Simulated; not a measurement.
## BP (F-43m): P_B, q = 0

Aim: the structure, spin and electronic states of P_B in BP (F-43m) with charge 0. The model is a cell of 54 host atoms with 1 B taken out and 1 P put in.

Program: an electronic-structure code. Level of theory: plane-wave PAW DFT, r2SCAN; relaxation and single points of a defect supercell. Results are calculated unless marked as measured.

## Step 1: The starting structure

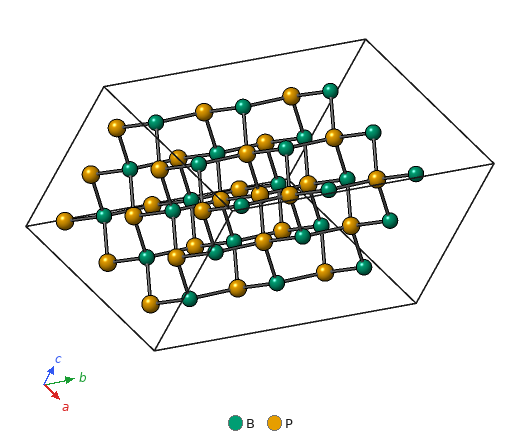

The cell as given, from a free direction (boron teal, phosphorus orange).

The cell holds 54 atoms: 26 B and 28 P. Its edges and angles: a = 9.623 Å, b = 9.623 Å, c = 9.623 Å, α = 60.0°, β = 60.0°, γ = 60.0°. It derives from BP (space group F-43m). Nearest the centre at fractional (0.667, 0.333, 0.667): P47 at 0.00 Å, P22 at 1.96 Å, P40 at 1.96 Å, P24 at 1.96 Å, P28 at 1.96 Å, B41 at 3.21 Å, B35 at 3.21 Å, B29 at 3.21 Å.

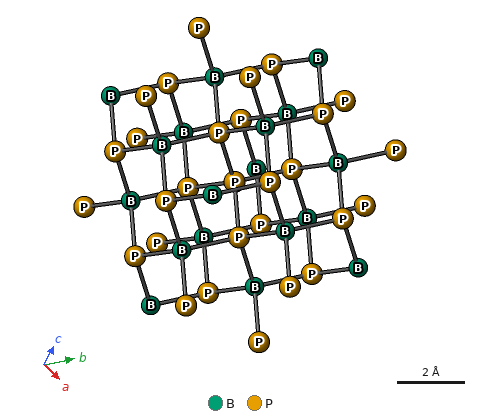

The atoms within 5 Å of the centre.

Coordinates:

```xyz
54
Lattice="0.0000 6.8046 6.8046 6.8046 0.0000 6.8046 6.8046 6.8046 0.0000" Properties=species:S:1:pos:R:3 pbc="T T T"
B     0.0000    0.0000    0.0000
P     3.4023    3.4023    3.4023
B     2.2682    2.2682    0.0000
P     5.6705    5.6705    3.4023
B     4.5364    4.5364    0.0000
P     7.9386    7.9386    3.4023
B     2.2682    0.0000    2.2682
P     5.6705    3.4023    5.6705
B     4.5364    2.2682    2.2682
P     7.9386    5.6705    5.6705
B     6.8046    4.5364    2.2682
P    10.2068    7.9386    5.6705
B     4.5364    0.0000    4.5364
P     7.9386    3.4023    7.9386
B     6.8046    2.2682    4.5364
P    10.2068    5.6705    7.9386
B     9.0727    4.5364    4.5364
P    12.4750    7.9386    7.9386
B     0.0000    2.2682    2.2682
P     3.4023    5.6705    5.6705
B     2.2682    4.5364    2.2682
P     5.6705    7.9386    5.6705
B     4.5364    6.8046    2.2682
P     7.9386   10.2068    5.6705
B     2.2682    2.2682    4.5364
P     5.6705    5.6705    7.9386
B     4.5364    4.5364    4.5364
P     7.9386    7.9386    7.9386
B     6.8046    6.8046    4.5364
P    10.2068   10.2068    7.9386
B     4.5364    2.2682    6.8046
P     7.9386    5.6705   10.2068
B     6.8046    4.5364    6.8046
P    10.2068    7.9386   10.2068
B     9.0727    6.8046    6.8046
P    12.4750   10.2068   10.2068
B     0.0000    4.5364    4.5364
P     3.4023    7.9386    7.9386
B     2.2682    6.8046    4.5364
P     5.6705   10.2068    7.9386
B     4.5364    9.0727    4.5364
P     7.9386   12.4750    7.9386
B     2.2682    4.5364    6.8046
P     5.6705    7.9386   10.2068
B     4.5364    6.8046    6.8046
P     7.9386   10.2068   10.2068
P     6.8046    9.0727    6.8046
P    10.2068   12.4750   10.2068
B     4.5364    4.5364    9.0727
P     7.9386    7.9386   12.4750
B     6.8046    6.8046    9.0727
P    10.2068   10.2068   12.4750
B     9.0727    9.0727    9.0727
P    12.4750   12.4750   12.4750
```

The host's dielectric constants go in as inputs: 9.31 for the electrons alone, 9.42 with the ions, computed on the host (DFPT, PBEsol, on the r2SCAN cell), and a cell off the functional's own equilibrium shifts the ionic part.

The cell's shortest repeat is 9.6 Å.

## Step 2: Relaxing the atoms, r2SCAN

Each atom starts 0.05 Å or so off its site in a random direction: a symmetric start keeps its symmetry, and would miss off-centre moves and Jahn–Teller distortions. Forces are taken on a 2×2×2 shifted mesh.

Input file q0.relax/input.yaml:

```yaml
crystal:
  lattice:
    - [0.0, 2.26818541, 2.26818541]
    - [2.26818541, 0.0, 2.26818541]
    - [2.26818541, 2.26818541, 0.0]
  atoms:
    - { symbol: B, position: [0.0, 0.0, 0.0] }
    - { symbol: P, position: [0.75, 0.75, 0.75] }
  supercell: [3, 3, 3]
  defects: [{ substitution: { at: 46, symbol: P } }]
basis:
  ecutwfc: 500
  xc_grid: 2
hamiltonian:
  xc: r2scan
  pseudopotentials: { kind: paw, paw: { folder: soft_1 } }
kpoints:
  mp_grid: { grid: [2, 2, 2], shift: [0.5, 0.5, 0.5] }
scf:
  occupations: { method: fixed }
  max_iter: 100
output:
  forces: true
  charged_corrections: { epsilon: 9.31, static_epsilon: 9.42 }
relax:
  f_tol: 0.02
  max_steps: 80
  random_displacement: { amplitude: 0.05, seed: 5102 }
checkpoint:
  write: "../q0.relax.run"
  compress: false
  write_wavefunctions: true
  write_every: 100000
```

On the command line:

```
dft run input.yaml --threads 4 --pin off --max-ram 7536MiB --backend cpu --events-out ev --progress --plain --runs-dir out
```

Numbers of over 12 decimals in the logs are rounded to 6 here.

Output:

```text
[... repeated set-up lines and file paths are left out, and long positions are rounded to six places ...]
Engine: dft, aarch64-unknown-linux-gnu
Pseudopotentials: kind: paw
Pseudopotential: B, paw, valence charge 3, recommended cutoff 500 eV (meta_gga), soft_1/B.paw
Pseudopotential: P, paw, valence charge 5, recommended cutoff 500 eV (meta_gga), soft_1/P.paw
Functional definition: r2SCAN
  parameter k0 = 0.174
  parameter k1 = 0.065
  parameter a1 = 4.9479
  exchange = r2scan_x(k0 = k0, k1 = k1, a1 = a1)
  correlation = r2scan_c
Crystal: 54 atoms, lattice volume = 630.129 Å³
Basis set: ecut = 500 eV, 16049 PW (Γ), exchange–correlation on 144×144×144 points (8 copies of the dense FFT grid, shifted against one another)
Bands: 163, of which v1, the nominal top of the filled ones, is band 109 counted from 1 (108 counted from 0)
Symmetry: 1 space group operations
k-points: 4 of 8 (time reversal used)
Non-local potential: B, projectors of the file, l = 0: 2, l = 1: 2, l = 2: 1
Non-local potential: P, projectors of the file, l = 0: 2, l = 1: 2, l = 2: 1
PAW form: soft (Blöchl's): semilocal exchange-correlation on the pseudo side does not see the compensation charge
PAW frozen core: B, regenerated for the run's functional (the file was generated under x = pbe(κ = 0.804, μ = 0.219515), c = pbe(β = 0.066725))
PAW frozen core: P, regenerated for the run's functional (the file was generated under x = pbe(κ = 0.804, μ = 0.219515), c = pbe(β = 0.066725))
PAW one-centre angular grid: B, 302 points (default); XC on 223 of its mesh's 2233 points in the sphere
PAW one-centre angular grid: P, 302 points (default); XC on 160 Gauss nodes
Initial density: superposition of atomic densities (chi_scale 0.1, normalization cell, long waves kept (reshape's long-wave potential 0.03 eV rms))
Initial wavefunctions: pseudopotential atomic-orbital guess
Functional: x = r2scan, c = r2scan; τ floored in thin density (d = 2e-4 eV/Å³)
SCF iter   1: F=—  HF=-25356.952378 eV  |F-HF|=—  |Δ(HF+E_count)|=         —  Δρ=8.62e-2  dr2=5.41e1  dr2_τ=5.66e0  ethr=3.10e-3  ⟨swp⟩=7.0  Hψ=2408  notcnv=0  defer=205
preconditioner: auto → Resta (q_TF=auto, 2.286 Å⁻¹)  ε∞=4.5  [insulator: Δε(μ)=0.001 eV  Ē_g=11.708 eV  n_scr=136 (ndim 8)  ℏωp=21.8 eV  f_vac=0.000  ε∞_Penn≈4.5]
SCF iter   2: F=—  HF=-25346.990351 eV  |F-HF|=—  |Δ(HF+E_count)|=    9.96e0  Δρ=4.28e-2  dr2=1.10e1  dr2_τ=2.67e-1  ethr=3.10e-3  ⟨swp⟩=4.5  Hψ=1185  notcnv=0  defer=205
SCF iter   3: F=—  HF=-25345.919591 eV  |F-HF|=—  |Δ(HF+E_count)|=    1.07e0  Δρ=9.44e-3  dr2=6.27e-1  dr2_τ=1.81e-2  ethr=3.10e-3  ⟨swp⟩=2.8  Hψ=890  notcnv=0  defer=199
SCF iter   4: F=—  HF=-25345.939383 eV  |F-HF|=—  |Δ(HF+E_count)|=   1.98e-2  Δρ=1.83e-3  dr2=5.27e-2  dr2_τ=2.25e-3  ethr=2.87e-4  ⟨swp⟩=4.8  Hψ=1027  notcnv=0  defer=208
SCF iter   5: F=—  HF=-25345.940184 eV  |F-HF|=—  |Δ(HF+E_count)|=   8.01e-4  Δρ=8.05e-4  dr2=4.83e-3  dr2_τ=2.02e-4  ethr=2.42e-5  ⟨swp⟩=4.2  Hψ=1024  notcnv=0  defer=208
SCF iter   6: F=—  HF=-25345.941265 eV  |F-HF|=—  |Δ(HF+E_count)|=   1.08e-3  Δρ=4.36e-4  dr2=3.75e-3  dr2_τ=5.98e-5  ethr=2.22e-6  ⟨swp⟩=3.2  Hψ=876  notcnv=0  defer=208
SCF iter   7: F=—  HF=-25345.940936 eV  |F-HF|=—  |Δ(HF+E_count)|=   3.29e-4  Δρ=6.74e-5  dr2=2.55e-5  dr2_τ=9.90e-7  ethr=1.72e-6  ⟨swp⟩=2.8  Hψ=739  notcnv=0  defer=208
SCF iter   8: F=-25345.940940 eV  HF=-25345.940940 eV  |F-HF|=2.81e-7  |Δ(HF+E_count)|=   4.41e-6  Δρ=1.20e-5  dr2=9.52e-7  dr2_τ=7.60e-8  ethr=4.59e-9  ⟨swp⟩=6.2  Hψ=2354  notcnv=0
SCF 1 converged in 8 iterations: F = -25345.940940 eV  dr2 = 9.52e-7
  greatest PAW one-centre occupation: 0.781 electrons in one spin orbital (limit 2), on the P atom at site 46 (counted from 0), in its partial waves of l = 0
relax step   1: F+E_penalty+E_count = -25345.94093999 eV  Δ(F+E_penalty+E_count) = +0.000e0 eV  max|allowed force component| = 3.763e0 eV/Å  Δτ_max = 0.0000 Å  (8 SCF iters, dr2 threshold 1.00e-5 eV, accepted)
[... the SCF cycles and remarks between the steps are left out from here to the last step ...]
relax step   2: F+E_penalty+E_count = -25348.82825248 eV  Δ(F+E_penalty+E_count) = -2.887e0 eV  max|allowed force component| = 1.086e0 eV/Å  Δτ_max = 0.1969 Å  (5 SCF iters, dr2 threshold 1.00e-4 eV, accepted)
relax step   3: F+E_penalty+E_count = -25349.10987199 eV  Δ(F+E_penalty+E_count) = -2.816e-1 eV  max|allowed force component| = 1.334e0 eV/Å  Δτ_max = 0.2000 Å  (5 SCF iters, dr2 threshold 7.37e-5 eV, accepted)
relax step   4: F+E_penalty+E_count = -25349.25000892 eV  Δ(F+E_penalty+E_count) = -1.401e-1 eV  max|allowed force component| = 4.410e-1 eV/Å  Δτ_max = 0.1930 Å  (5 SCF iters, dr2 threshold 1.00e-4 eV, accepted)
relax step   5: F+E_penalty+E_count = -25349.27412683 eV  Δ(F+E_penalty+E_count) = -2.412e-2 eV  max|allowed force component| = 5.889e-2 eV/Å  Δτ_max = 0.0328 Å  (4 SCF iters, dr2 threshold 2.12e-5 eV, accepted)
SCF iter   1: F=—  HF=-25349.274707 eV  |F-HF|=—  |Δ(HF+E_count)|=         —  Δρ=1.75e-4  dr2=1.54e-4  dr2_τ=7.41e-5  ethr=6.24e-7  ⟨swp⟩=5.0  Hψ=1316  notcnv=0  defer=208
SCF iter   2: F=—  HF=-25349.274750 eV  |F-HF|=—  |Δ(HF+E_count)|=   4.35e-5  Δρ=9.88e-5  dr2=3.82e-5  dr2_τ=3.42e-7  ethr=7.07e-8  ⟨swp⟩=2.0  Hψ=868  notcnv=0  defer=208
SCF iter   3: F=—  HF=-25349.274542 eV  |F-HF|=—  |Δ(HF+E_count)|=   2.08e-4  Δρ=1.58e-5  dr2=1.72e-6  dr2_τ=7.57e-8  ethr=1.75e-8  ⟨swp⟩=2.0  Hψ=714  notcnv=0  defer=208
SCF iter   4: F=—  HF=-25349.274543 eV  |F-HF|=—  |Δ(HF+E_count)|=   2.31e-7  Δρ=3.58e-6  dr2=1.02e-7  dr2_τ=3.65e-9  ethr=7.88e-10  ⟨swp⟩=3.0  Hψ=797  notcnv=0  defer=208
SCF iter   5: F=-25349.274543 eV  HF=-25349.274543 eV  |F-HF|=1.27e-9  |Δ(HF+E_count)|=   3.23e-8  Δρ=1.15e-6  dr2=8.14e-9  dr2_τ=2.74e-10  ethr=4.59e-11  ⟨swp⟩=5.0  Hψ=1952  notcnv=0
SCF 6 converged in 5 iterations: F = -25349.274543 eV  dr2 = 8.14e-9
relax step   6: F+E_penalty+E_count = -25349.27454272 eV  Δ(F+E_penalty+E_count) = -4.159e-4 eV  max|allowed force component| = 1.530e-2 eV/Å  Δτ_max = 0.0042 Å  (5 SCF iters, accepted)
NSCF: frozen V_eff on 4 k-points
the band table was solved once a step of the walk had ended and its energy, with any forces and stress, was formed, with the checks that follow a solve (3976 applications of the Hamiltonian). They found nothing against the state; [...]
iter 1 solved again at ethr=3.74e-12 eV; its pass at ethr=3.10e-3 eV (dr2=8.16e-9 eV) is discarded
SCF iter   1: F=—  HF=-25349.274543 eV  |F-HF|=—  |Δ(HF+E_count)|=         —  Δρ=1.15e-6  dr2=8.16e-9  dr2_τ=2.74e-10  ethr=3.74e-12  ⟨swp⟩=1.0  Hψ=1820  notcnv=0
SCF iter   2: F=-25349.274543 eV  HF=-25349.274543 eV  |F-HF|=1.45e-9  |Δ(HF+E_count)|=   1.98e-9  Δρ=7.01e-7  dr2=2.35e-9  dr2_τ=4.33e-11  ethr=3.74e-12  ⟨swp⟩=3.0  Hψ=1286  notcnv=0
SCF 7 converged in 2 iterations: F = -25349.274543 eV  dr2 = 2.35e-9
NSCF: frozen V_eff on 4 k-points
the band table was solved once a step of the walk had ended and its energy, with any forces and stress, was formed, with the checks that follow a solve (2480 applications of the Hamiltonian). They found nothing against the state; [...]
SCF converged after 2 iterations
Free energy (F): -25349.274543 eV
Harris-Foulkes:  -25349.274543 eV  (|F-HF|=1.45e-9)
Internal energy: -25349.274543 eV  (E = F + TS)
E sigma→0 (E₀):  -25349.274543 eV
Fermi energy:    10.764597 eV
--- Per-component energies (eV) ---
  E_band       = 545.103499
  E_kinetic    = 3295.779212
  E_local      = -1628.033921  (includes V_loc(G=0)·N_el)
  E_nonlocal   = 1074.184234
  E_hartree    = 462.968993
  E_xc         = -2783.285858
  E_vxc        = -2976.514051  (∫ρ·V_xc dr)
  E_paw        = -17918.645365  (= ΣΔE_a)
  E_vpaw       = -281.434868  (= ΣTr[D̂ρ^β])
  E_aug_tail   = 0.000007  (compensation charges beyond the density's cutoff)
  E_vtau       = 135.184880  (kinetic-family band-sum trace: ∫τ·v_τ [+ j·A + Jᵃ·Aᵃ] dr)
  E_ewald      = -7849.218763
  E_core_change = -3.023081  (= ΣΔE_core)
  E_smearing   = -0.000000  (= −TS)
  E_closure    = 0.000000  (closes the sum)
  Σ components = -25349.274543   (vs F -25349.274543, Δ=0.00e0)
--- Forces (eV/Å), atoms counted from 1 ---
  atom   1  B     -0.00083379    -0.00003497    -0.00236960
  atom   2  P      0.00083041     0.00106571    -0.00435765
  [... 19 atoms left out ...]
  atom  22  P      0.00997317     0.01378223     0.01256985
  [... 1 atom left out ...]
  atom  24  P      0.00243073    -0.00772190     0.00095873
  atom  25  B     -0.00144502     0.00146527     0.00328866
  [... 2 atoms left out ...]
  atom  28  P      0.00142596     0.00132145    -0.00353177
  atom  29  B      0.00123161    -0.00115829     0.00056558
  [... 5 atoms left out ...]
  atom  35  B     -0.00091417     0.00056384     0.00430891
  [... 4 atoms left out ...]
  atom  40  P     -0.00480329    -0.00283393     0.00041629
  atom  41  B     -0.00025025    -0.00015805    -0.00083289
  [... 3 atoms left out ...]
  atom  45  B      0.00150613    -0.00040777     0.00118561
  [... 1 atom left out ...]
  atom  47  P     -0.01526857    -0.00475761    -0.01104288
  [... 7 atoms left out ...]
  max |Σ_I F_I| component: 1.99e-3 eV/Å
--- Band table (eV) ---
  k-point 0: bands = ["-7.0691", "-6.0456", "-5.5197", "-5.2355", [... 155 left out ...] "15.6575", "15.7912", "15.7915", "16.7435"]
  k-point 1: bands = ["-6.8325", "-6.2740", "-5.9235", "-5.5429", [... 155 left out ...] "15.7105", "15.7924", "15.8431", "15.9058"]
  [... further k-points left out ...]
--- Relaxed structure (6 steps of the walk, 6 accepted, 0 SCFs on fresh bases) ---
  F+E_penalty+E_count = -25349.27454272 eV   max|allowed force component| = 1.530e-2 eV/Å
  atoms:
    - { symbol: B, position: [0.000635, -0.000988, 0.000158] }
    - { symbol: P, position: [0.250910, 0.249308, 0.250433] }
    [... 19 atoms left out ...]
    - { symbol: P, position: [0.577657, 0.243345, 0.577215] }
    [... 1 atom left out ...]
    - { symbol: P, position: [0.572715, 0.238253, 0.945924] }
    - { symbol: B, position: [0.329767, 0.333559, 0.002709] }
    [... 2 atoms left out ...]
    - { symbol: P, position: [0.572671, 0.612089, 0.572137] }
    - { symbol: B, position: [0.330936, 0.334564, 0.668463] }
    [... 5 atoms left out ...]
    - { symbol: B, position: [0.329747, 0.668799, 0.667480] }
    [... 4 atoms left out ...]
    - { symbol: P, position: [0.946243, 0.238357, 0.572288] }
    - { symbol: B, position: [0.668917, -0.003398, 0.668459] }
    [... 3 atoms left out ...]
    - { symbol: B, position: [0.668917, 0.334560, 0.330475] }
    [... 1 atom left out ...]
    - { symbol: P, position: [0.669786, 0.335660, 0.669453] }
    [... 7 atoms left out ...]
```

It took 4.4 min on 4 threads of Arm Neoverse N1, shared host; peak memory 3 GiB.

Relaxation path:

```csv
step,energy less that of the first step (eV),largest force component (eV/Å)
1,0.0000,3.7626
2,-2.8873,1.0860
3,-3.1689,1.3340
4,-3.3091,0.4410
5,-3.3332,0.0589
6,-3.3336,0.0153
```

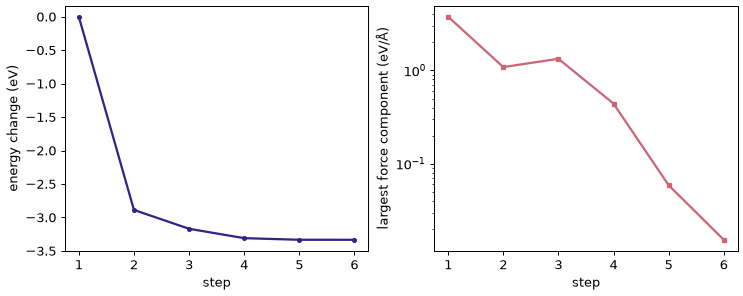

Energy and largest force along the relaxation.

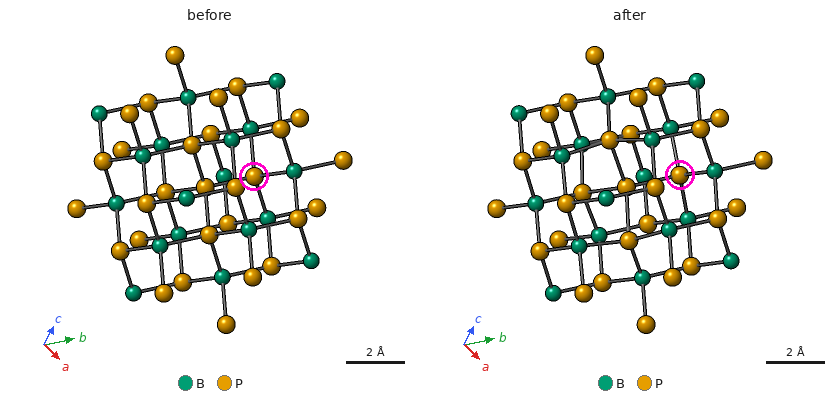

Before and after: the atoms that start within 5 Å of the centre. P28, which moves most, is ringed if it is among them.

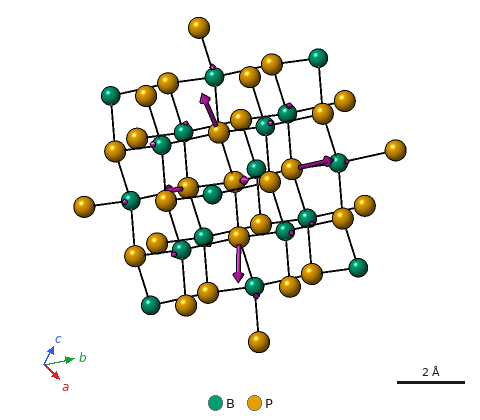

Displacements in the relaxation from the typed sites near the centre, exaggerated, the mean shift taken out; the longest in the cell stands for 0.23 Å.

The atoms that moved most (Å, from the sites as typed, ahead of the random displacement, the mean shift of all atoms taken out):

```
atom      dx      dy      dz  length
 P28   0.121  -0.154   0.122   0.231
 P24   0.121   0.122  -0.153   0.230
 P40  -0.152   0.121   0.121   0.229
 P22  -0.085  -0.085  -0.085   0.147
 P47   0.037   0.035   0.036   0.062
 B51  -0.011  -0.024   0.022   0.034
 B37  -0.011   0.022  -0.024   0.034
 B35   0.022  -0.024  -0.011   0.034
```

The largest force component ends at 0.0153 eV/Å, within the tolerance of 0.02 eV/Å. The energy fell by 3.33 eV, counted from the randomly displaced start.

Neighbours of P47 at the end:

| atom | distance (Å) |
| --- | --- |
| P28 | 2.174 |
| P40 | 2.174 |
| P24 | 2.174 |
| P22 | 2.174 |
| B53 | 3.182 |
| B43 | 3.182 |
| B11 | 3.183 |
| B35 | 3.240 |
| B25 | 3.240 |
| B51 | 3.241 |
| B9 | 3.241 |
| B37 | 3.241 |
| B5 | 3.242 |
| B29 | 3.271 |
| B45 | 3.272 |
| B41 | 3.272 |

[end of part 1 of 2]

[Logs are printed without paths, hosts, clocks, repeated set-up lines and the standing remarks that a program may print on its own settings, such as how far it seeks lower states.]

[Hosts, paths, dates, database ids (printed as entryN), source tags and the programs' standing remarks are cut or masked in the printed files.]

[A defect's name tells the site on which it was built; relaxed atoms can leave that site.]

[For some hosts the program warned that the k-mesh of the response run may be too coarse for force constants and the static dielectric constant; such warnings are not shown here.]
